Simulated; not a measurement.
## MnGe (P2_13): vibrational entropy S against temperature, fitted and tested on a withheld row

System: MnGe (P2_13), 4 Mn and 4 Ge in the cell. Cell as run: a = 4.677, b = 4.677, c = 4.677 Å, angles 90.0, 90.0, 90.0°, 8 atoms. From the study “MnGe (P2_13): from the cell to its phonons”.

Method: DFT PBEsol, scalar-relativistic, plane waves, PAW. Settings shared by all rows: cutoff 420 eV, 8×8×8 k-mesh, 2×2×2 q-mesh, Gaussian occupations, smearing width 0.15 eV, collinear spin, starting moments 2.06 2.06 2.06 2.06 0 0 0 0 μB. The run is spin-polarised, with a total moment of 7.24 μB a cell (absolute 8.44). The program's warnings: phonon interpolation lacks quadrupole term. The ferromagnetic order comes from parallel starting moments and need not be the ground state. These are harmonic frequencies at zero temperature: anharmonic shifts, linewidths and thermal expansion are left out.

Harmonic thermodynamic functions per atom, from the density of states. Interpolated from a 2×2×2 q mesh.

Results; the value marked ? is withheld:

```csv
temperature (K),vibrational entropy S (J/mol-atom/K)
0,0.00
50,1.54
100,7.50
200,19.62
300,28.54
400,35.28
500,?
600,45.07
700,48.84
800,52.13
900,55.04
1000,57.64
```

**Question.** Choose a law, fit it, and give the withheld vibrational entropy S (temperature = 500 K).

**Law.** At high temperature the harmonic entropy is S = 3R [ln(T/θ₀) + 1] + b/T², with kθ₀ the geometric mean of ħω, so S − 3R ln T is a straight line in 1/T² (3R = 24.943 J/(mol K), T in K). Only rows from 300 K up are used. In symbols, S − 3R ln T = c0 + c1 (10⁴/T²), with vibrational entropy S in J/mol-atom/K.

**Fit.** Least squares on 7 rows: the means are 0.0371096 for 10⁴/T² and -114.409 for S − 3R ln T; the sums about the means are Sxx = 0.00829651 and Sxy = 0.0763738. So c1 = Sxy/Sxx = 9.2055 and c0 = -114.409 − c1 × 0.0371096 = -114.75.

```csv
temperature (K),10⁴/T²,S − 3R ln T,computed,fit,computed − fit
300,0.11111,-113.7317,28.54,28.545,-0.005
400,0.0625,-114.1675,35.28,35.273,0.007
600,0.027778,-114.4912,45.07,45.067,0.003
700,0.020408,-114.5662,48.84,48.844,-0.004
800,0.015625,-114.6069,52.13,52.131,-0.001
900,0.012346,-114.6349,55.04,55.039,0.001
1000,0.01,-114.6629,57.64,57.645,-0.005
```

The intercept is 3R (1 − ln θ₀), so θ₀ = exp(1 − c0/3R) = 271 K, or 188 cm⁻¹.

**Prediction.** At temperature = 500 K, 10⁴/T² = 0.04, the fit gives S − 3R ln T = -114.3818, so the law predicts 40.632 J/mol-atom/K. The computed value is 40.64 J/mol-atom/K, 0.008 above the prediction (under 0.1 % of it). The row lies between fitted rows, so this is an interpolation.

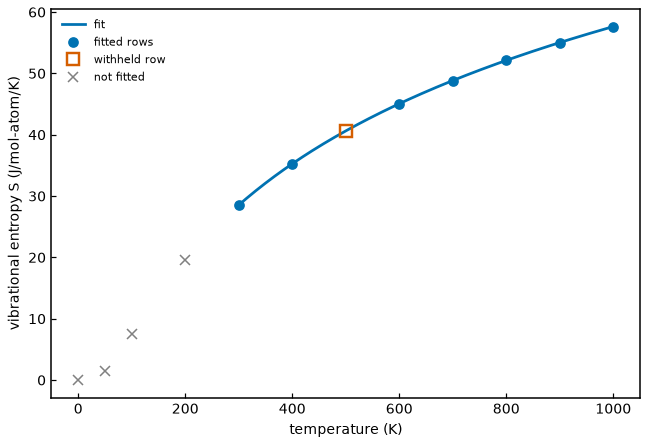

The rows, the fitted law and the withheld row.

Cost of the run (DFPT phonons, PBEsol, spin-polarised, MnGe, 8 atoms, k-mesh 8×8×8, cutoff 420 eV, q-mesh 2×2×2): 19 s of wall time on 1 × NVIDIA GB200 with 16 threads of Arm Neoverse V2, shared host.

[Logs are printed without paths, hosts, clocks, repeated set-up lines and the standing remarks that a program may print on its own settings, such as how far it seeks lower states.]

[Hosts, paths, dates, database ids (printed as entryN), source tags and the programs' standing remarks are cut or masked in the printed files.]
